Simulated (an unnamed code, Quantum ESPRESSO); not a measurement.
**LiAu (Pm-3m): what goes wrong in a phonon run**

What do faulty inputs do to a phonon run on LiAu (Pm-3m)?

Program: Quantum ESPRESSO 7.5. Level of theory: DFT LDA, scalar-relativistic, plane waves, PseudoDojo stringent norm-conserving pseudopotentials. Results are calculated unless marked as measured.

## Step 1: Set-up

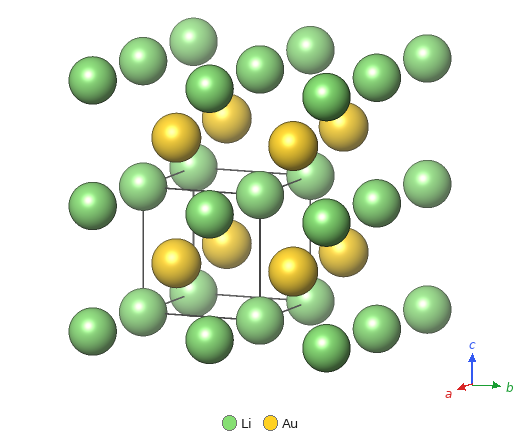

The starting structure, seen slightly off an axis (lithium green, gold yellow). 2×2×2 cells are drawn. Some periodic images of atoms are drawn too.

## Step 2: Ground state

The response is built on this ground state, so it is converged far tighter than an energy would need. Occupations are smeared.

File scf.in:

```
 &control
    calculation='scf',
    prefix='x',
    outdir='./tmp',
    pseudo_dir='./pseudo',
    tprnfor=.true.,
    tstress=.true.,
 /
 &system
    ibrav=1,
    celldm(1)=5.69281622,
    nat=2,
    ntyp=2,
    ecutwfc=96.0,
    occupations='smearing',
    smearing='mv',
    degauss=0.02,
 /
 &electrons
    conv_thr=1.0d-12,
    mixing_beta=0.7,
    electron_maxstep=100,
 /
ATOMIC_SPECIES
 Li      6.9400  Li.upf
 Au    196.9666  Au.upf
ATOMIC_POSITIONS crystal
 Li     0.000000000   0.000000000   0.000000000
 Au     0.500000000   0.500000000   0.500000000
K_POINTS automatic
 12 12 12 0 0 0
```

On the command line:

```console
> OMP_NUM_THREADS=1 mpirun -n 4 pw.x -nk 4 -in scf.in > scf.out
```

The log of the run:

```text
[banners, grids, parts of the stress and lines that vanish by symmetry left out]
Program PWSCF v.7.5
     bravais-lattice index     =            1
     lattice parameter (alat)  =       5.6928  a.u.
[...]
kinetic-energy cutoff     =      96.0000  Ry
     charge density cutoff     =     384.0000  Ry
     scf convergence threshold =      1.0E-12
[...]
Exchange-correlation= SLA  PW   NOGX NOGC
                           (   1   4   0   0   0   0   0)
[...]
48 Sym. Ops., with inversion, found
[...]
number of k points=    84  Marzari-Vanderbilt smearing, width (Ry)=  0.0200
[...]
End of self-consistent calculation
[...]
the Fermi energy is    13.7931 ev
!    total energy              =    -309.61761439 Ry
[...]
convergence has been achieved in  11 iterations
[...]
atom    1 type  1   force =     0.00000000    0.00000000    0.00000000
     atom    2 type  2   force =     0.00000000    0.00000000    0.00000000
     Total force =     0.000000     Total SCF correction =     0.000000
[...]
total   stress  (Ry/bohr**3)                   (kbar)     P=       -2.66
[...]
XML data file, charge density, pseudopotentials, collected wavefunctions

   JOB DONE.
```

Wall time 11 s (4 MPI ranks of Arm Neoverse V2, shared host).

Numbers from this step:

| Property | Result |
| --- | --- |
| volume per atom | 13.67 Å³ |
| pressure | -0.266 GPa |
| gap on the k-mesh | 0 eV |

The cell stands at -0.27 GPa, close enough for stiff modes, while soft ones can move.

## Step 3: Linear response at Γ

At q = 0 one unit cell holds all displacements; symmetry groups them into irreducible representations that are solved one by one. With smeared occupations no response to a homogeneous field can be asked.

File ph.in:

```
phonons
 &inputph
    prefix='x',
    outdir='./tmp',
    fildyn='g.dyn',
    tr2_ph=1.0d-18,
    alpha_mix(1)=0.4,
    nmix_ph=8,
 /
0.000000000 0.000000000 0.000000000
```

On the command line:

```console
> OMP_NUM_THREADS=1 mpirun -n 4 ph.x -nk 4 -in ph.in > ph.out
```

The log of the run:

```text
[banners, grids, parts of the stress and lines that vanish by symmetry left out]
[banner, memory and clock lines left out]
Program PHONON v.7.5

     ./tmp/x.save/

     IMPORTANT: XC functional enforced from input :
     Exchange-correlation= PW
                           (   1   4   0   0   0   0   0)
     Any further DFT definition will be discarded
     Please, verify this is what you really want

     G-vector sticks info

     Reading collected, re-writing distributed wavefunctions in ./tmp/

     Number and degeneracy of irreps per q-point
       N         xq(1)         xq(2)         xq(3)   N irreps
       1   0.000000000   0.000000000   0.000000000       2
        3   3

     Calculation of q =    0.0000000   0.0000000   0.0000000

     phonons

     bravais-lattice index     =            1
     lattice parameter (alat)  =       5.6928  a.u.
     unit-cell volume          =     184.4937 (a.u.)^3
     number of atoms/cell      =            2
     number of atomic types    =            2
     kinetic-energy cut-off    =      96.0000  Ry
     charge density cut-off    =     384.0000  Ry
     convergence threshold     =      1.0E-18
     beta                      =       0.4000
     number of iterations used =            8
     Exchange-correlation= PW
                           (   1   4   0   0   0   0   0)

     celldm(1)=    5.69282  celldm(2)=    0.00000  celldm(3)=    0.00000
     celldm(4)=    0.00000  celldm(5)=    0.00000  celldm(6)=    0.00000

     crystal axes: (cart. coord. in units of alat)
               a(1) = (  1.0000  0.0000  0.0000 )
               a(2) = (  0.0000  1.0000  0.0000 )
               a(3) = (  0.0000  0.0000  1.0000 )

     reciprocal axes: (cart. coord. in units 2 pi/alat)
               b(1) = (  1.0000  0.0000  0.0000 )
               b(2) = (  0.0000  1.0000  0.0000 )
               b(3) = (  0.0000  0.0000  1.0000 )

     Atoms inside the unit cell:

     Cartesian axes

     site n.  atom      mass           positions (alat units)
        1  Li      6.9400   tau(    1) = (    0.00000    0.00000    0.00000  )
        2  Au    196.9666   tau(    2) = (    0.50000    0.50000    0.50000  )

     Computing dynamical matrix for
                    q = (   0.0000000   0.0000000   0.0000000 )

     49 Sym.Ops. (with q -> -q+G )

     G cutoff =  315.2287  (  23583 G-vectors)     FFT grid: ( 36, 36, 36)

     number of k points=    84  Marzari-Vanderbilt smearing, width (Ry)=  0.0200
                       cart. coord. in units 2pi/alat
        k(    1) = (   0.0000000   0.0000000   0.0000000), wk =   0.0011574
        k(    2) = (   0.0000000   0.0000000   0.0833333), wk =   0.0069444
        k(    3) = (   0.0000000   0.0000000   0.1666667), wk =   0.0069444
        [... further k-points left out ...]

     PseudoPot. # 1 for Li read from file:
     ./pseudo/Li.upf
     Pseudo is Norm-conserving, Zval =  3.0
     Using radial grid of 1944 points,  4 beta functions with:
                l(1) =   0
                l(2) =   0
                l(3) =   1
                l(4) =   1

     PseudoPot. # 2 for Au read from file:
     ./pseudo/Au.upf
     Pseudo is Norm-conserving + core correction, Zval = 19.0
     Using radial grid of 1324 points,  7 beta functions with:
                l(1) =   0
                l(2) =   0
                l(3) =   1
                l(4) =   1
                l(5) =   2
                l(6) =   2
                l(7) =   3

     Mode symmetry, O_h (m-3m)  point group:

     Atomic displacements:
     There are    2 irreducible representations

     Representation     1      3 modes -  To be done

     Representation     2      3 modes -  To be done

     Alpha used in Ewald sum =   2.8000

     Representation #   1 modes #   1   2   3

     Self-consistent Calculation
      thresh= 1.000E-02 alpha_mix =  0.400 |ddv_scf|^2 =  1.405E-05
      thresh= 3.749E-04 alpha_mix =  0.400 |ddv_scf|^2 =  2.620E-07
      thresh= 5.119E-05 alpha_mix =  0.400 |ddv_scf|^2 =  8.387E-09
      thresh= 9.158E-06 alpha_mix =  0.400 |ddv_scf|^2 =  2.990E-11
      thresh= 5.468E-07 alpha_mix =  0.400 |ddv_scf|^2 =  4.864E-12
      thresh= 2.205E-07 alpha_mix =  0.400 |ddv_scf|^2 =  7.862E-14
      thresh= 2.804E-08 alpha_mix =  0.400 |ddv_scf|^2 =  3.089E-16
      thresh= 1.758E-09 alpha_mix =  0.400 |ddv_scf|^2 =  7.115E-17
      thresh= 8.435E-10 alpha_mix =  0.400 |ddv_scf|^2 =  2.851E-19

     End of self-consistent calculation

     Convergence has been achieved

     Representation #   2 modes #   4   5   6

     Self-consistent Calculation
      thresh= 1.000E-02 alpha_mix =  0.400 |ddv_scf|^2 =  2.144E-07
      thresh= 4.630E-05 alpha_mix =  0.400 |ddv_scf|^2 =  3.718E-08
      thresh= 1.928E-05 alpha_mix =  0.400 |ddv_scf|^2 =  2.520E-09
      thresh= 5.020E-06 alpha_mix =  0.400 |ddv_scf|^2 =  2.381E-11
      thresh= 4.879E-07 alpha_mix =  0.400 |ddv_scf|^2 =  2.070E-13
      thresh= 4.550E-08 alpha_mix =  0.400 |ddv_scf|^2 =  3.964E-14
      thresh= 1.991E-08 alpha_mix =  0.400 |ddv_scf|^2 =  4.413E-16
      thresh= 2.101E-09 alpha_mix =  0.400 |ddv_scf|^2 =  1.767E-18
      thresh= 1.329E-10 alpha_mix =  0.400 |ddv_scf|^2 =  3.214E-19

     End of self-consistent calculation

     Convergence has been achieved

     Number of q in the star =    1
     List of q in the star:
          1   0.000000000   0.000000000   0.000000000

     Diagonalizing the dynamical matrix

     q = (    0.000000000   0.000000000   0.000000000 )

 **************************************************************************
     freq (    1) =       0.033526 [THz] =       1.118302 [cm-1]
     freq (    2) =       0.033526 [THz] =       1.118302 [cm-1]
     freq (    3) =       0.033526 [THz] =       1.118302 [cm-1]
     freq (    4) =      11.146274 [THz] =     371.799693 [cm-1]
     freq (    5) =      11.146274 [THz] =     371.799693 [cm-1]
     freq (    6) =      11.146274 [THz] =     371.799693 [cm-1]
 **************************************************************************

     Mode symmetry, O_h (m-3m)  point group:

     freq (   1-   3) =          1.1  [cm-1]   --> T_1u G_15  G_4- I
     freq (   4-   6) =        371.8  [cm-1]   --> T_1u G_15  G_4- I
```

Wall time 2.4 min (4 MPI ranks).

Numbers from this step:

```
largest acoustic frequency at the zone centre before the sum rule : 1.12 cm⁻¹
highest optical zone-centre mode (no LO-TO term)                  : 371.8 cm⁻¹
lowest optical zone-centre mode                                   : 371.8 cm⁻¹
```

Optical modes; normalised displacements of the dynamical-matrix file. The modes at Γ (shares of kinetic energy by element, %):

| mode | frequency (cm⁻¹) | symmetry | Li % | Au % |
| --- | --- | --- | --- | --- |
| 1 | 371.8 | T1u | 97 | 3 |
| 2 | 371.8 | T1u | 97 | 3 |
| 3 | 371.8 | T1u | 97 | 3 |

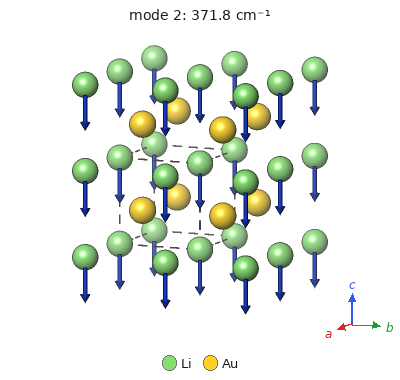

Displacement patterns of mode 2 at Γ; arrows are exaggerated. 2×2×2 cells are drawn. Some periodic images of atoms are drawn too.

The acoustic modes at Γ come out as far as 1.1 cm⁻¹ from zero, where they should vanish, a small numerical error.

## Step 4: Ground state: a cutoff typed in eV

Edit scf.in of step 2 so:

```diff
@@ -13,3 +13,3 @@
     ntyp=2,
-    ecutwfc=96.0,
+    ecutwfc=1306,
     occupations='smearing',
@@ -19,5 +19,5 @@
  &electrons
-    conv_thr=1.0d-12,
+    conv_thr=1.0d-10,
     mixing_beta=0.7,
-    electron_maxstep=100,
+    electron_maxstep=60,
  /
```

On the command line:

```console
> OMP_NUM_THREADS=1 mpirun -n 4 pw.x -nk 4 -in scf.in > scf.out
```

The log of the run:

```text
[banners, grids, parts of the stress and lines that vanish by symmetry left out]
[banner, memory and clock lines left out]
Program PWSCF v.7.5

     G-vector sticks info

     bravais-lattice index     =            1
     lattice parameter (alat)  =       5.6928  a.u.
     unit-cell volume          =     184.4937 (a.u.)^3
     number of atoms/cell      =            2
     number of atomic types    =            2
     number of electrons       =        22.00
     number of Kohn-Sham states=           15
     kinetic-energy cutoff     =    1306.0000  Ry
     charge density cutoff     =    5224.0000  Ry
     scf convergence threshold =      1.0E-10
     mixing beta               =       0.7000
     number of iterations used =            8  plain     mixing
     Exchange-correlation= SLA  PW   NOGX NOGC
                           (   1   4   0   0   0   0   0)

     celldm(1)=   5.692816  celldm(2)=   0.000000  celldm(3)=   0.000000
     celldm(4)=   0.000000  celldm(5)=   0.000000  celldm(6)=   0.000000

     crystal axes: (cart. coord. in units of alat)
               a(1) = (   1.000000   0.000000   0.000000 )
               a(2) = (   0.000000   1.000000   0.000000 )
               a(3) = (   0.000000   0.000000   1.000000 )

     reciprocal axes: (cart. coord. in units 2 pi/alat)
               b(1) = (  1.000000  0.000000  0.000000 )
               b(2) = (  0.000000  1.000000  0.000000 )
               b(3) = (  0.000000  0.000000  1.000000 )

     PseudoPot. # 1 for Li read from file:
     ./pseudo/Li.upf
     Pseudo is Norm-conserving, Zval =  3.0

     PseudoPot. # 2 for Au read from file:
     ./pseudo/Au.upf
     Pseudo is Norm-conserving + core correction, Zval = 19.0

     atomic species   valence    mass     pseudopotential
     Li                3.00     6.94000     Li( 1.00)
     Au               19.00   196.96660     Au( 1.00)

     48 Sym. Ops., with inversion, found

   Cartesian axes

     site n.     atom                  positions (alat units)
         1        Li     tau(   1) = (   0.0000000   0.0000000   0.0000000  )
         2        Au     tau(   2) = (   0.5000000   0.5000000   0.5000000  )

     number of k points=    84  Marzari-Vanderbilt smearing, width (Ry)=  0.0200
                       cart. coord. in units 2pi/alat
        k(    1) = (   0.0000000   0.0000000   0.0000000), wk =   0.0011574
        k(    2) = (   0.0000000   0.0000000   0.0833333), wk =   0.0069444
        k(    3) = (   0.0000000   0.0000000   0.1666667), wk =   0.0069444
        [... further k-points left out ...]

     Dense  grid:  1175943 G-vectors     FFT dimensions: ( 135, 135, 135)

     Initial potential from superposition of free atoms

     starting charge      21.9953, renormalised to      22.0000
     Starting wfcs are   12 randomized atomic wfcs +    3 random wfcs

     per-process dynamical memory:  1294.6 Mb

     Self-consistent Calculation

     iteration #  1     ecut=  1306.00 Ry     beta= 0.70
     Davidson diagonalization with overlap
```

It took 90 s on 4 MPI ranks.

The run was cut off at its time limit.

The fault: a cutoff typed in eV.

pw.x reads Rydberg, so the basis is 13.6 times higher in energy and about 50 times larger than meant.

## Step 5: Summary of results

| Property | Result |
| --- | --- |
| A cutoff typed in eV (pw.x) | cut off at the time limit |

What this shows: With a cutoff typed in eV the run met its time limit without a result.

[Host names and launcher messages were left out of these logs when they were recorded.]

[Logs are printed without paths, hosts, clocks, repeated set-up lines and the standing remarks that a program may print on its own settings, such as how far it seeks lower states.]

[Hosts, paths, dates, database ids (printed as entryN), source tags and the programs' standing remarks are cut or masked in the printed files.]
